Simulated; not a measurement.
# How the atoms sit in Ca₅Sb₃

Ca₅Sb₃ in the orthorhombic space group Pnma, with a = 12.702 Å, b = 9.551 Å and c = 8.269 Å. This is the relaxed structure, by r²SCAN.

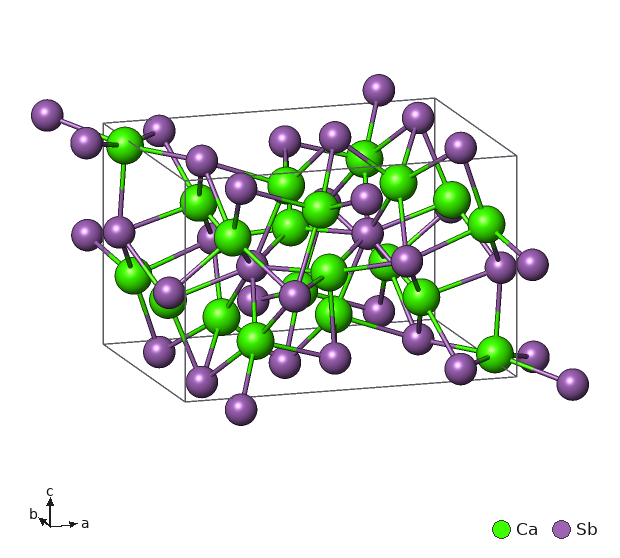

Thin lines mark the conventional cell. Atoms beyond the cell are drawn where they complete the neighbours of those inside.

Of the 20 Ca atoms in the cell, 8 have four Sb neighbours, one at 3.05 Å and three at 3.20–3.33 Å. The other 12 have five Sb neighbours, 3.08–3.42 Å away, at the corners of a distorted square pyramid. Taken together, the bonds run through the whole crystal in three dimensions.

With 4 formula units in a cell of 1003.2 Å³ the density is 3.75 g/cm³. Whether Ca₅Sb₃ takes this structure at room conditions isn't tested here.

Measured cost: 9.7 min on 4 threads of Intel Xeon Platinum 8488C (Sapphire Rapids), shared host (cell relaxation, r2SCAN, Ca5Sb3, 32 atoms, k-mesh 3×4×5, cutoff 500 eV).
